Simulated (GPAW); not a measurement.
# The Ag L₃ edge of AgI with and without a core hole

AgI in the cubic space group F4̄3m; a = 6.473 Å. Nearest to the absorbing atom are four I at 2.80 Å. The Ag L₃ edge was computed with revPBE in GPAW, from dipole transitions into the empty bands. The lines are broadened by a Gaussian of 2.4 eV full width that widens to 3.5 eV at 25 eV.

Both curves are for the same site and scaled to the same mean over the first 20 eV, so a change of the whole doesn't show. Each counts energy from its own lowest empty level.

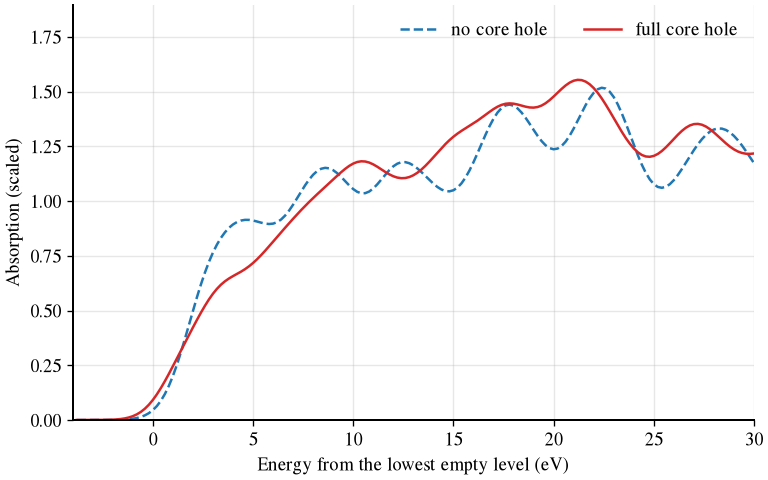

With the hole, the first 6 eV of the scaled curve hold 18 % less weight than without it. Point by point the curves differ by up to 17 % of the greatest height. Only the L₃ part is shown: the L₂ edge isn't added. Only 6.5 Å part a hole from its images, so a larger cell could change the shape somewhat.

Wall times of the underlying runs (GPAW, revPBE, AgI, cutoff 430 eV), all on 4 MPI ranks of Intel Xeon 6975P-C (Granite Rapids), shared host:

| run | atoms | k-mesh | spectrum's k-mesh | empty bands | core hole | wall time |
| --- | --- | --- | --- | --- | --- | --- |
| SCF | 2 | 7×7×7 | – | – | – | 5.7 s |
| core-level spectrum | 2 | 7×7×7 | 5×5×5 | 44 | – | 7.3 s |
| core-level spectrum | 8 | 3×3×3 | 3×3×3 | 164 | FCH | 19 s |
